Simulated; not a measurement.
# Two runs on ScAl₄N

System: ScAl₄N (P-6m2, 6 atoms in the cell).
Method of run A: DFT PBE, scalar-relativistic, plane waves, PAW, no spin polarisation.

The structure was made by a generator, so it may or may not be a known phase. Text and figures count atoms from 1; the logs count them from 0 in places.

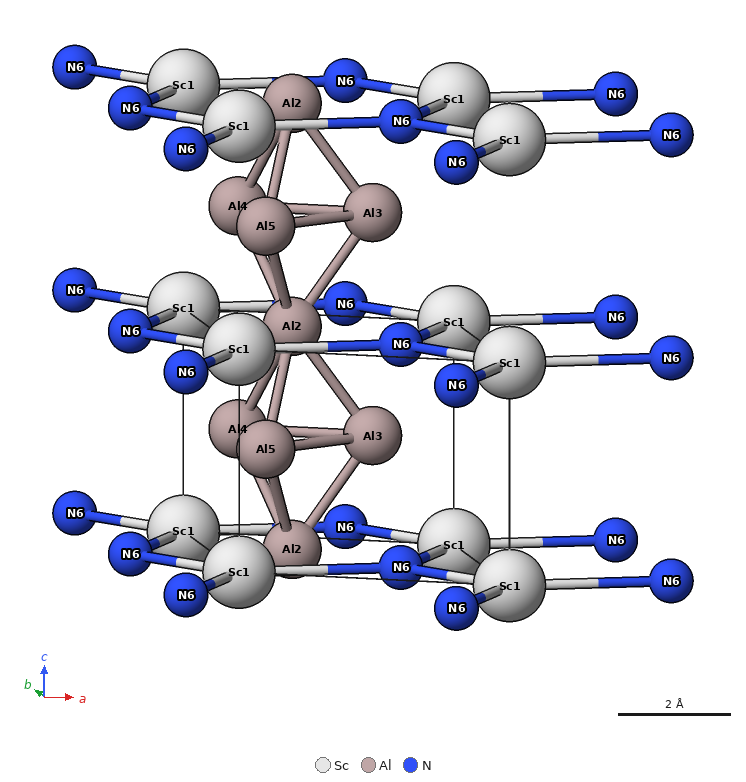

Figure 1. The input geometry (ball-and-stick view of the cell of the calculation, repeated 1 × 1 × 2, seen slightly off an axis; bonded neighbours outside the cell are drawn too; atoms are numbered from 1 in the order of the input). An atom can appear more than once, as a periodic image.

## Input, run A
```yaml
crystal:
  lattice:
    - [5.13254186, 0.0, 0.0]
    - [-2.56627093, 4.44491164, 0.0]
    - [0.0, 0.0, 4.0503449]
  atoms:
    - { symbol: Sc, position: [0.0, 0.0, 0.0] }
    - { symbol: Al, position: [0.33333333, 0.66666667, 0.0] }
    - { symbol: Al, position: [0.66471694, 0.83235847, 0.5] }
    - { symbol: Al, position: [0.16764153, 0.83235847, 0.5] }
    - { symbol: Al, position: [0.16764153, 0.33528306, 0.5] }
    - { symbol: "N", position: [0.66666667, 0.33333333, 0.0] }
basis:
  ecutwfc: 420
kpoints:
  mp_grid: { grid: [6, 6, 4] }
hamiltonian:
  xc: pbe
scf:
  occupations: { method: gaussian, width: 0.1 }
  lower_state_search: "off"
output:
  forces: true
  stress: true
  eigenvalues: true
```

Launched with:
```bash
dft run input.yaml --threads 1 --pin off --max-ram 2560MiB --backend cpu --events-out ev --progress --plain --runs-dir out
```

Hardware: 1 thread of AMD EPYC (Zen 3), 189 GiB of memory available, shared host.

## Output, shortened to warnings, some set-up lines, iterations and results (run A)
```
Basis set: ecut = 420 eV, 1795 PW (Γ), exchange–correlation on 72×72×60 points (8 copies of the dense FFT grid, shifted against one another)
Symmetry: 12 space group operations
k-points: 21 of 144 (time reversal used)
Initial density: superposition of atomic densities (neutral atoms: chi_scale 0, normalization atom), corrected by the library's trained network
[...]
SCF iter   1: F=—  HF=-4662.978329 eV  |F-HF|=—  |Δ(HF+E_count)|=         —  Δρ=9.63e-3  dr2=1.83e-1  ethr=1.77e-3  ⟨swp⟩=6.2  Hψ=2291  notcnv=0
SCF iter   2: F=—  HF=-4662.964607 eV  |F-HF|=—  |Δ(HF+E_count)|=   1.37e-2  Δρ=4.81e-3  dr2=4.82e-2  ethr=6.55e-4  ⟨swp⟩=1.0  Hψ=588  notcnv=0
SCF iter   3: F=—  HF=-4662.959582 eV  |F-HF|=—  |Δ(HF+E_count)|=   5.03e-3  Δρ=6.08e-4  dr2=4.59e-4  ethr=1.72e-4  ⟨swp⟩=1.3  Hψ=407  notcnv=0
SCF iter   4: F=—  HF=-4662.959693 eV  |F-HF|=—  |Δ(HF+E_count)|=   1.11e-4  Δρ=1.75e-4  dr2=4.32e-5  ethr=1.64e-6  ⟨swp⟩=2.2  Hψ=609  notcnv=0
SCF iter   5: F=—  HF=-4662.959752 eV  |F-HF|=—  |Δ(HF+E_count)|=   5.92e-5  Δρ=6.57e-5  dr2=7.75e-6  ethr=1.54e-7  ⟨swp⟩=2.8  Hψ=614  notcnv=0
SCF iter   6: F=—  HF=-4662.959754 eV  |F-HF|=—  |Δ(HF+E_count)|=   1.63e-6  Δρ=1.65e-5  dr2=3.81e-7  ethr=2.77e-8  ⟨swp⟩=2.0  Hψ=596  notcnv=0
SCF iter   7: F=-4662.959754 eV  HF=-4662.959754 eV  |F-HF|=3.07e-9  |Δ(HF+E_count)|=   1.11e-7  Δρ=4.38e-6  dr2=2.72e-8  ethr=3.57e-10  ⟨swp⟩=7.9  Hψ=1888  notcnv=0
SCF 1 converged in 7 iterations: F = -4662.959754 eV  dr2 = 2.72e-8
SCF converged after 7 iterations
Free energy (F): -4662.959754 eV
Harris-Foulkes:  -4662.959754 eV  (|F-HF|=3.07e-9)
Internal energy: -4662.941805 eV  (E = F + TS)
E sigma→0 (E₀):  -4662.950780 eV
Entropy (-TS):   -0.017949 eV (-2.991 meV/atom)
Fermi energy:    8.159594 eV
--- Per-component energies (eV) ---
  E_band       = -119.270132
  E_kinetic    = 486.836344
  E_local      = -1270.922145  (includes V_loc(G=0)·N_el)
  E_nonlocal   = 180.031591
  E_hartree    = 480.234172
  E_xc         = -325.143096
  E_vxc        = -323.372684  (∫ρ·V_xc dr)
  E_paw        = -2954.416532  (= ΣΔE_a)
  E_vpaw       = -152.311154  (= ΣTr[D̂ρ^β])
  E_aug_tail   = 0.000079  (compensation charges beyond the density's cutoff)
  E_ewald      = -1259.562219
  E_smearing   = -0.017949  (= −TS)
  E_closure    = 0.000000  (closes the sum)
  Σ components = -4662.959754   (vs F -4662.959754, Δ=0.00e0)
--- Forces (eV/Å), atoms counted from 1 ---
  atom   1  Sc     0.00000000     0.00000000    -0.00000000
  atom   2  Al     0.00000000    -0.00000000     0.00000000
  atom   3  Al    -0.71428252    -0.41239120    -0.00000000
  atom   4  Al     0.71428252    -0.41239120     0.00000000
  atom   5  Al     0.00000000     0.82478241     0.00000000
  atom   6  N      0.00000000    -0.00000000     0.00000000
  max |Σ_I F_I| component: 2.59e-16 eV/Å
--- Stress (GPa, compression-positive) ---
       15.204727       0.000000       0.000000
        0.000000      15.204727       0.000000
        0.000000       0.000000      34.932830
  P = ⅓ Tr σ = 21.7808 GPa (217.808 kbar)
```

For run B the input was changed thus:
```diff
-    - { symbol: "N", position: [0.66666667, 0.33333333, 0.0] }
+    - { symbol: "N", position: [0.66666667, 0.33333333, 0.0], spin: 1.0 }
+  populations: true
+magnetization:
+  spin_polarized: true
```

Predict how the results change.

The energy is the same within 0.01 meV per atom. With spin allowed, the absolute moment of the cell comes to 0.00 μB. The SCF takes 24 iterations against 7. On the same kind of shared host run B took about 5.1 times as long. The two runs start from different initial densities, which also moves the count.

## Output, shortened to warnings, some set-up lines, iterations and results (run B)
```
WARN: the starting moments were not kept: the SCF closed with an absolute magnetisation of 1.6e-5 μB, where they sum to 1 μB in size (1 site). That is at most 0.1 of that sum. Measured as dr2_m measures the in/out step, that magnetisation stands 1.0e-10 eV from none, at or under the dr2_threshold of 1.0e-7 eV: it is no larger than a step whose dr2_m would equal this threshold. The system may hold …
Basis set: ecut = 420 eV, 1795 PW (Γ), exchange–correlation on 72×72×60 points (8 copies of the dense FFT grid, shifted against one another)
Symmetry: 12 space group operations
k-points: 21 of 144 (time reversal used)
Initial density: superposition of atomic densities (chi_scale 0.1, normalization cell, long waves kept (reshape's long-wave potential 0.02 eV rms))
[...]
SCF iter   1: F=—  HF=-4673.715312 eV  |F-HF|=—  |Δ(HF+E_count)|=         —  Δρ=1.26e-1 (↑1.26e-1 ↓9.25e-2)  dr2=1.04e2  dr2_m=3.79e-1  M=0.470 μB ∫|m|=0.471 μB  β_m=0.30  …
SCF iter   2: F=—  HF=-4663.896955 eV  |F-HF|=—  |Δ(HF+E_count)|=    9.82e0  Δρ=3.38e-2 (↑3.32e-2 ↓3.38e-2)  dr2=4.62e0  dr2_m=9.55e-3  M=0.664 μB ∫|m|=0.742 μB  β_m=0.30  …
SCF iter   3: F=—  HF=-4663.387967 eV  |F-HF|=—  |Δ(HF+E_count)|=   5.09e-1  Δρ=1.58e-2 (↑1.58e-2 ↓1.43e-2)  dr2=1.73e0  dr2_m=7.60e-3  M=0.561 μB ∫|m|=0.685 μB  β_m=0.30  …
SCF iter   4: F=—  HF=-4663.118158 eV  |F-HF|=—  |Δ(HF+E_count)|=   2.70e-1  Δρ=1.14e-2 (↑1.06e-2 ↓1.14e-2)  dr2=5.79e-1  dr2_m=5.58e-3  M=0.563 μB ∫|m|=0.686 μB  β_m=0.30  …
SCF iter   5: F=—  HF=-4662.953347 eV  |F-HF|=—  |Δ(HF+E_count)|=   1.65e-1  Δρ=5.60e-3 (↑5.04e-3 ↓5.60e-3)  dr2=7.41e-2  dr2_m=7.60e-3  M=0.492 μB ∫|m|=0.629 μB  β_m=0.30  …
[... 15 lines ...]
SCF iter  21: F=-4662.959754 eV  HF=-4662.959754 eV  |F-HF|=4.44e-8  |Δ(HF+E_count)|=   9.57e-7  Δρ=6.84e-6 (↑5.96e-6 ↓6.84e-6)  dr2=1.35e-8  dr2_m=2.89e-8  M=-0.001 μB …
SCF iter  22: F=-4662.959754 eV  HF=-4662.959754 eV  |F-HF|=1.54e-9  |Δ(HF+E_count)|=   9.82e-8  Δρ=1.68e-6 (↑1.68e-6 ↓1.54e-6)  dr2=5.69e-9  dr2_m=1.46e-9  M=-0.000 μB …
SCF iter  23: F=-4662.959754 eV  HF=-4662.959754 eV  |F-HF|=1.02e-9  |Δ(HF+E_count)|=   5.12e-9  Δρ=6.60e-7 (↑2.93e-7 ↓6.60e-7)  dr2=1.36e-9  dr2_m=7.66e-11  M=0.000 μB …
SCF iter  24: F=-4662.959754 eV  HF=-4662.959754 eV  |F-HF|=1.40e-10  |Δ(HF+E_count)|=  3.51e-10  Δρ=2.66e-7 (↑1.64e-7 ↓2.66e-7)  dr2=1.87e-10  dr2_m=7.53e-12  M=-0.000 μB …
SCF 1 converged in 24 iterations: F = -4662.959754 eV  dr2 = 1.87e-10
SCF converged after 24 iterations
Magnetization: -0.0000 μB (14.0000 up, 14.0000 down)
Absolute magnetization: 0.0000 μB (∫|ρ↑−ρ↓|, with the PAW one-centre terms)
Spin contamination: 0.0000 ħ² per cell (⟨S²⟩ above its minimum at these occupations)
Per-site moments (μB) at R_I (Å): [(-8.253459900644353e-7, 1.037199912118688), (-3.9742814612149817e-7, 1.0329782943843726), (1.618865968324249e-8, 1.0329782943843728), (1.6188659690737337e-8, 1.0329782943843726), (1.618865971629167e-8, 1.0329782943843726), (-9.970078795340372e-6, …
Free energy (F): -4662.959754 eV
Harris-Foulkes:  -4662.959754 eV  (|F-HF|=1.40e-10)
Internal energy: -4662.941805 eV  (E = F + TS)
E sigma→0 (E₀):  -4662.950779 eV
Entropy (-TS):   -0.017949 eV (-2.992 meV/atom)
Fermi energy:    8.159589 eV
--- Per-component energies (eV) ---
  E_band       = -119.269936
  E_kinetic    = 486.836094
  E_local      = -1270.921446  (includes V_loc(G=0)·N_el)
  E_nonlocal   = 180.031297
  E_hartree    = 480.233879
  E_xc         = -325.143094
  E_vxc        = -323.372687  (∫ρ·V_xc dr)
  E_paw        = -2954.416395  (= ΣΔE_a)
  E_vpaw       = -152.310993  (= ΣTr[D̂ρ^β])
  E_aug_tail   = 0.000079  (compensation charges beyond the density's cutoff)
  E_ewald      = -1259.562219
  E_smearing   = -0.017949  (= −TS)
  E_closure    = -0.000000  (closes the sum)
  Σ components = -4662.959754   (vs F -4662.959754, Δ=0.00e0)
--- Forces (eV/Å), atoms counted from 1 ---
  atom   1  Sc     0.00000000     0.00000000    -0.00000000
  atom   2  Al     0.00000000    -0.00000000     0.00000000
  atom   3  Al    -0.71428314    -0.41239156    -0.00000000
  atom   4  Al     0.71428314    -0.41239156     0.00000000
  atom   5  Al     0.00000000     0.82478312     0.00000000
  atom   6  N      0.00000000    -0.00000000     0.00000000
  max |Σ_I F_I| component: 6.48e-17 eV/Å
--- Stress (GPa, compression-positive) ---
       15.204750       0.000000       0.000000
        0.000000      15.204750       0.000000
        0.000000       0.000000      34.932792
  P = ⅓ Tr σ = 21.7808 GPa (217.808 kbar)
--- Löwdin populations: 6 sites ---
  site symbol       q [e]    m [muB]
     0     Sc     10.6188    -0.0000
     1     Al      2.9131    -0.0000
     2     Al      2.8694     0.0000
     3     Al      2.8694     0.0000
     4     Al      2.8694     0.0000
     5      N      5.5690    -0.0000
  spilling = 0.010393 (of n_electrons = 28.000000)
```

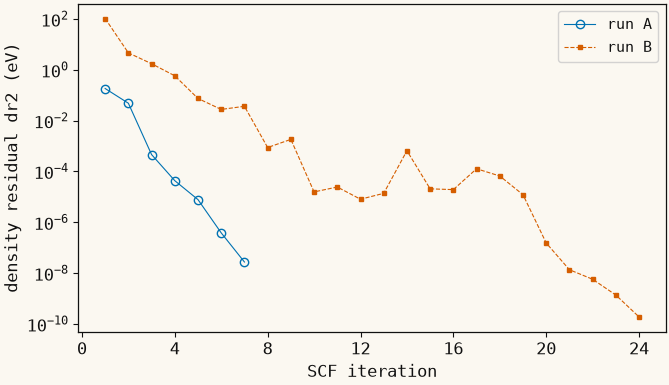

Figure 2. Convergence of the two runs: density residual dr2 against the SCF iteration. Run A takes 7 iterations in all, and run B takes 24.

## The two runs side by side

| quantity | run A | run B |
| --- | --- | --- |
| outcome | converged | converged |
| free energy per atom (eV) | −777.1600 | −777.1600 |
| energy per atom, smearing taken to zero (eV) | −777.1585 | −777.1585 |
| gap on the mesh (eV) | 0.00 | 0.00 |
| pressure (GPa) | 21.78 | 21.78 |
| largest force (eV/Å) | 0.825 | 0.825 |
| SCF iterations | 7 | 24 |
| irreducible k-points | 21 | 21 |
| plane waves at Γ | 1795 | 1795 |
| net moment of the cell (μB) | – | 0.00 |
| absolute moment of the cell (μB) | – | 0.00 |
| wall time (shared host) | 11 s | 55 s |

For run B: Warnings: some starting moments were not kept.
